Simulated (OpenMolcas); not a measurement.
**Run report: B2H2Cl2 (charge −1), property calculation (part 1 of 3)**

- system: B2H2Cl2, charge −1, multiplicity 2, SMILES [BH2-]B(Cl)Cl
- method: SVWN5/ANO-S-VDZ, UKS (OpenMolcas 26.06)

The geometry comes from this level: GFN2-xTB.

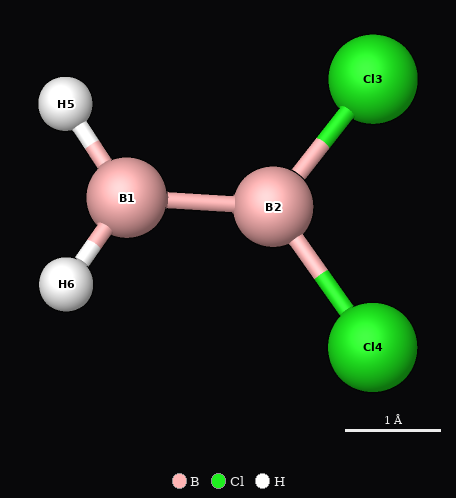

Figure 1. The structure as given in the input (ball-and-stick view, seen at a tilt; atoms are numbered from 1 in the order of the input). Bond lengths as drawn: B–B 1.57 Å, B–Cl 1.83 to 1.84 Å and B–H 1.20 Å.

## Input
```
* B2Cl2H2 Kohn-Sham DFT
>>> EXPORT MOLCAS_PRINT=2

&GATEWAY
  Coord
  6
  bohr
  B     -1.43621075     0.92105251     0.38040187
  B      1.01056884    -0.63876522    -0.25957278
  Cl     3.73657436    -1.08421147     1.82324556
  Cl     1.59997442    -2.33282911    -3.22940967
  H     -1.74518097     1.99385003     2.34471548
  H     -3.16572590     1.14090325    -1.05938047
  Basis=ANO-S-VDZ
  Group=NoSym

&SEWARD

&SCF
  UHF
  Charge=-1
  Spin=2
  KSDFT=SVWN5
  PrOrbitals=1 2

&LOPROP
  NoField
```

Run on 1 thread of Arm Neoverse V2, 24 GiB of memory available, shared host.

Run as:
```bash
export MOLCAS_MEM=1860
pymolcas calc.inp > calc.log
```

## What the program printed
```
--- Start Module: gateway ---

                                              &GATEWAY

                       available to each process: 1.9 GB of memory, 1 thread

++    Symmetry information:
      ---------------------

                    Character Table for C1

                             E
                    a        1  x, y, xy, Rz, z, xz, Ry, yz, Rx, I
--

++    Basis set information:
      ----------------------

      Basis set label: B.ANO-S...3S2P.

      Electronic valence basis set:
      ------------------
      Associated Effective Charge   5.000000 au
      Associated Actual Charge      5.000000 au
      Nuclear Model: Point charge

      Shell  nPrim  nBasis  Cartesian Spherical Contaminant
         s      10       3        X
         p       6       2        X

      Basis set label: CL.ANO-S...4S3P.

      Electronic valence basis set:
      ------------------
      Associated Effective Charge  17.000000 au
      Associated Actual Charge     17.000000 au
      Nuclear Model: Point charge

      Shell  nPrim  nBasis  Cartesian Spherical Contaminant
         s      13       4        X
         p      10       3        X

      Basis set label: H.ANO-S...2S.

      Electronic valence basis set:
      ------------------
      Associated Effective Charge   1.000000 au
      Associated Actual Charge      1.000000 au
      Nuclear Model: Point charge

      Shell  nPrim  nBasis  Cartesian Spherical Contaminant
         s       7       2        X
--

++    Molecular structure info:
      -------------------------

                    ************************************************
                    **** Cartesian Coordinates / bohr, angstrom ****
                    ************************************************

     Center  Label                x              y              z                     x              y              z
        1      B1              -1.436211       0.921053       0.380402             -0.760010       0.487400       0.201300
        2      B2               1.010569      -0.638765      -0.259573              0.534770      -0.338020      -0.137360
        3      CL3              3.736574      -1.084211       1.823246              1.977310      -0.573740       0.964820
        4      CL4              1.599974      -2.332829      -3.229410              0.846670      -1.234480      -1.708930
        5      H5              -1.745181       1.993850       2.344715             -0.923510       1.055100       1.240770
        6      H6              -3.165726       1.140903      -1.059380             -1.675230       0.603740      -0.560600

                    ***************************************
                    *    InterNuclear Distances / bohr    *
                    ***************************************

               1 B1            2 B2            3 CL3           4 CL4           5 H5            6 H6
    1 B1       0.000000
    2 B2       2.971419        0.000000
    3 CL3      5.732415        3.459431        0.000000
    4 CL4      5.730349        3.469464        5.626138        0.000000
    5 H5       2.259399        4.615965        6.308410        7.809039        0.000000
    6 H6       2.261090        4.609593        7.804000        6.283927        3.785939        0.000000

                    *******************************************
                    *    InterNuclear Distances / angstrom    *
                    *******************************************

               1 B1            2 B2            3 CL3           4 CL4           5 H5            6 H6
    1 B1       0.000000
    2 B2       1.572407        0.000000
    3 CL3      3.033464        1.830652        0.000000
    4 CL4      3.032370        1.835961        2.977224        0.000000
    5 H5       1.195623        2.442664        3.338267        4.132365        0.000000
    6 H6       1.196518        2.439292        4.129699        3.325311        2.003433        0.000000

                    **************************************
                    *    Valence Bond Angles / degree    *
                    **************************************
                          Atom centers                 Phi
                      2 B2       1 B1       5 H5       123.31
                      2 B2       1 B1       6 H6       122.94
                      5 H5       1 B1       6 H6       113.76
--

            Nuclear Potential Energy            155.12389760 au

--- Stop Module: gateway /rc=_RC_ALL_IS_WELL_ ---

--- Start Module: seward ---

                                              &SEWARD

                       available to each process: 1.9 GB of memory, 1 thread

               SEWARD will generate:
                  Multipole Moment integrals up to order  2
                  Kinetic Energy integrals
                  Nuclear Attraction integrals (point charge)
                  One-Electron Hamiltonian integrals
                  Velocity integrals
                  Orbital angular momentum around (  1.8833  -1.2049  -0.4953 )
                  Velocity quadrupole around (  1.8833  -1.2049  -0.4953 )
                  Two-Electron Repulsion integrals

                   Integrals are discarded if absolute value <: 1.00E-14
                   Integral cutoff threshold is set to       <: 1.00E-16

            Nuclear Potential Energy            155.12389760 au

      Basis set specifications :
      Symmetry species         a
      Basis functions           48

--- Stop Module: seward /rc=_RC_ALL_IS_WELL_ ---
--- Module seward spent 1 second ---

--- Start Module: scf ---

                                                &SCF

                       available to each process: 1.9 GB of memory, 1 thread

++    Input section:
      --------------

      Header of the integral files:

      Cartesian coordinates in angstrom:
      -----------------------------------------------------
      No.  Label        X            Y            Z
      -----------------------------------------------------
       1   B1        -0.76001000   0.48740000   0.20130000
       2   B2         0.53477000  -0.33802000  -0.13736000
       3   CL3        1.97731000  -0.57374000   0.96482000
       4   CL4        0.84667000  -1.23448000  -1.70893000
       5   H5        -0.92351000   1.05510000   1.24077000
       6   H6        -1.67523000   0.60374000  -0.56060000
      -----------------------------------------------------
      Nuclear repulsion energy =  155.12389760
--

++    Orbital specifications:
      -----------------------

      Symmetry species               1
                                     a
      Frozen orbitals                0
      Start temperature = 0.500
      End temperature   = 0.010
      Temperature Factor= 0.460
      Deleted orbitals               0
      Total number of orbitals      48
      Number of basis functions     48
--

      Molecular charge                          -1.000

      Numerical integration parameters
      --------------------------------
      Radial quadrature type:                         MHL
      Size of radial grid:                            75
      Lebedev angular grid:                           29
      Angular grid pruned with the crowding factor:  3.00E+00
                                 and fading factor:  6.00E+00
      Screening threshold for integral computation:   1.00E-11
      Radial quadrature accuracy:                     1.00E-25
      Maximum batch size:                             128
      AO values are stored on disk
      The same grid will be used for all iterations.

      DFT functional specifications
      -----------------------------
      Using Libxc version: 6.2.2
      Please cite the following reference:
      S. Lehtola, C. Steigemann, M. J.T. Oliveira, and M. A.L. Marques.,  SoftwareX 7, 1–5 (2018) doi:10.1016/j.softx.2017.11.002

      * Slater exchange
        - P. A. M. Dirac.,  Math. Proc. Cambridge Philos. Soc. 26, 376 (1930) doi:10.1017/S0305004100016108
        - F. Bloch.,  Z. Phys. 57, 545 (1929) doi:10.1007/BF01340281
      * Vosko, Wilk & Nusair (VWN5)

++    Optimization specifications:
      ----------------------------

      SCF Algorithm: Conventional USCF
      D(i)-D(i-1) density differences are used
      Number of density matrices in core                 5
      Maximum number of NDDO SCF iterations            400
      Maximum number of HF SCF iterations              400
      Threshold for SCF energy change             1.00E-09
      Threshold for density matrix                1.00E-04
      Threshold for Fock matrix                   1.50E-04
      Threshold for linear dependence             1.00E-09
      Threshold at which DIIS is turned on        1.50E-01
      Maximum depth in the DIIS procedure                5
      Maximum depth in the BFGS Hessian update          30
      Threshold at which QNR/C2DIIS is turned on  7.50E-02
      Threshold for Norm(delta) (QNR/C2DIIS)      1.00E-03
      All orbitals punched on: UHFORB
--

      Input vectors read from INPORB
      Orbital file label: *Guess orbitals

++ Convergence information
                               UHF SVWN5      iterations: Energy and convergence statistics

Iter     Tot. SVWN5      One-elec.       Two-elec.     Energy      Max Dij or  Max Fij      DNorm      TNorm      AccCon     Time
         Energy          Energy          Energy        Change      Delta Norm                                                in Sec.
   1  -963.355921936 -1701.967343789   583.487524250   0.00E+00    5.37E-01*   4.38E+00*    1.49E+01   1.55E+02   None         0.
   2  -960.599649261 -1717.704869748   601.981322884   2.76E+00*   2.20E-01*   1.79E-01*    1.61E+01   1.57E+02   EDIIS        0.
   3  -966.924997908 -1713.832799279   591.783903768  -6.33E+00*   2.25E-01*   4.49E-02*    9.04E+00   1.56E+02   EDIIS        0.
   4  -967.527733289 -1714.387824132   591.736193239  -6.03E-01*   5.25E-01*   1.07E-01*    5.00E+00   1.56E+02   EDIIS        0.
   5  -967.383993845 -1719.185035096   596.677143647   1.44E-01*   8.69E-02*   7.94E-02*    3.05E+00   1.57E+02   EDIIS        0.
   6  -967.825070629 -1718.230627408   595.281659176  -4.41E-01*   9.16E-02*   2.27E-02*    1.96E+00   1.57E+02   EDIIS        0.
   7  -967.823983662 -1716.892579107   593.944697842   1.09E-03*   2.32E-02*   1.02E-02*    5.88E-01   1.57E+02   EDIIS        0.

       Fermi aufbau procedure completed!
      nOcc(alpha)=   24
      nOcc(beta) =   23

   8  -967.829644084 -1717.394885772   594.441344084  -5.66E-03*   2.06E-02*   3.49E-03*    1.18E-01   1.57E+02   c2DIIS       0.
   9  -967.829590003 -1717.768112970   594.814625364   5.41E-05*   6.34E-02*   3.69E-03*    7.64E-02   1.57E+02   QNRc2DIIS    0.
  10  -967.829330085 -1717.260922376   594.307694688   2.60E-04*   4.02E-02*   6.29E-03*    1.02E-01   1.57E+02   QNRc2DIIS    0.
  11  -967.829760915 -1717.509029793   594.555371275  -4.31E-04*   4.21E-03*   3.80E-04*    6.38E-02   1.57E+02   QNRc2DIIS    0.
  12  -967.829764360 -1717.547144224   594.593482261  -3.44E-06*   4.41E-04    3.58E-05     8.47E-03   1.57E+02   QNRc2DIIS    0.
  13  -967.829764378 -1717.545157182   594.591495200  -1.87E-08*   1.63E-04    1.94E-05     8.27E-04   1.57E+02   QNRc2DIIS    0.
  14  -967.829764382 -1717.545099213   594.591437227  -3.96E-09*   3.20E-05    3.25E-06     3.18E-04   1.57E+02   QNRc2DIIS    0.
  15  -967.829764382 -1717.545183858   594.591521873  -1.14E-10    7.25E-06    7.55E-07     7.01E-05   1.57E+02   QNRc2DIIS    0.

       Convergence after  15 Iterations
--

 *****************************************************************************************************************************
 *                                             SCF/KS-DFT Program, Final results                                             *
 *                                                       Final Results                                                       *
 *****************************************************************************************************************************

::    Total KS-DFT energy                            -967.8297643823
      One-electron energy                           -1717.5451838585
      Two-electron energy                             594.5915218727
      Nuclear repulsion energy                        155.1238976035
      Kinetic energy (interpolated)                   968.6299942412
      Virial theorem                                    0.9991738539
      Total spin, S(S+1)                                0.7510306596
      Total spin, S                                     0.5005151971
      Max non-diagonal density matrix element           0.0000019042
      Max non-diagonal Fock matrix element              0.0000001680

      All orbitals with orbital energies smaller than  E(LUMO)+0.5 are printed

++    Molecular orbitals:
      -------------------

      Title: UKS-DFT orbitals (alpha)

      Molecular orbitals for symmetry species 1: a

      Basis set list:
        1 B1     1s                 11 B2     2s                 21 CL3    3s                 31 CL3    4pz                41 CL4    4py
        2 B1     2s                 12 B2     3s                 22 CL3    4s                 32 CL4    1s                 42 CL4    2pz
        3 B1     3s                 13 B2     2px                23 CL3    2px                33 CL4    2s                 43 CL4    3pz
        4 B1     2px                14 B2     3px                24 CL3    3px                34 CL4    3s                 44 CL4    4pz
        5 B1     3px                15 B2     2py                25 CL3    4px                35 CL4    4s                 45 H5     1s
        6 B1     2py                16 B2     3py                26 CL3    2py                36 CL4    2px                46 H5     2s
        7 B1     3py                17 B2     2pz                27 CL3    3py                37 CL4    3px                47 H6     1s
        8 B1     2pz                18 B2     3pz                28 CL3    4py                38 CL4    4px                48 H6     2s
        9 B1     3pz                19 CL3    1s                 29 CL3    2pz                39 CL4    2py
       10 B2     1s                 20 CL3    2s                 30 CL3    3pz                40 CL4    3py

  Index Energy  Occupation Coefficients ...

    1 -100.1259    1.0000         19 CL3    1s     ( 0.999),

    2 -100.1252    1.0000         32 CL4    1s     ( 0.999),

    3   -8.9607    1.0000         20 CL3    2s     ( 0.997),

    4   -8.9599    1.0000         33 CL4    2s     ( 0.997),

    5   -6.8182    1.0000         23 CL3    2px    ( 0.780),    29 CL3    2pz    ( 0.614),

    6   -6.8174    1.0000         39 CL4    2py    ( 0.484),    42 CL4    2pz    ( 0.861),

    7   -6.8116    1.0000         23 CL3    2px    ( 0.426),    26 CL3    2py    ( 0.820),

    8   -6.8109    1.0000         36 CL4    2px    ( 0.425),    39 CL4    2py    ( 0.819),

    9   -6.8096    1.0000         23 CL3    2px    (-0.458),    26 CL3    2py    ( 0.559),    29 CL3    2pz    ( 0.691),

   10   -6.8088    1.0000         36 CL4    2px    ( 0.891),

   11   -6.3050    1.0000         10 B2     1s     ( 0.996),

   12   -6.2113    1.0000          1 B1     1s     ( 0.995),

   13   -0.6069    1.0000         21 CL3    3s     ( 0.614),    34 CL4    3s     ( 0.590),

   14   -0.5684    1.0000         21 CL3    3s     (-0.659),    34 CL4    3s     ( 0.681),

   15   -0.2948    1.0000          2 B1     2s     ( 0.361),    11 B2     2s     ( 0.465),    21 CL3    3s     (-0.277),    34 CL4    3s     (-0.275),

   16   -0.2416    1.0000          2 B1     2s     ( 0.323),    13 B2     2px    (-0.249),    21 CL3    3s     ( 0.219),    24 CL3    3px    ( 0.210),
                                  30 CL3    3pz    ( 0.297),    34 CL4    3s     ( 0.214),    43 CL4    3pz    (-0.329),    45 H5     1s     ( 0.195),
                                  47 H6     1s     ( 0.194),

   17   -0.1962    1.0000         17 B2     2pz    (-0.270),    24 CL3    3px    ( 0.468),    40 CL4    3py    ( 0.294),    43 CL4    3pz    ( 0.396),

   18   -0.1577    1.0000         15 B2     2py    ( 0.254),    24 CL3    3px    ( 0.255),    27 CL3    3py    ( 0.492),    37 CL4    3px    ( 0.247),
                                  40 CL4    3py    ( 0.478),

   19   -0.1520    1.0000          4 B1     2px    (-0.234),    24 CL3    3px    ( 0.234),    27 CL3    3py    (-0.293),    30 CL3    3pz    (-0.369),
                                  37 CL4    3px    ( 0.461),

   20   -0.1162    1.0000         24 CL3    3px    (-0.305),    27 CL3    3py    (-0.586),    37 CL4    3px    ( 0.312),    40 CL4    3py    ( 0.599),
```

Time and hardware: the OpenMolcas run behind this (6 atoms in its input) needed 5.1 s (wall time) on one thread of Arm Neoverse V2. The machine was shared with other jobs, which can slow a run.
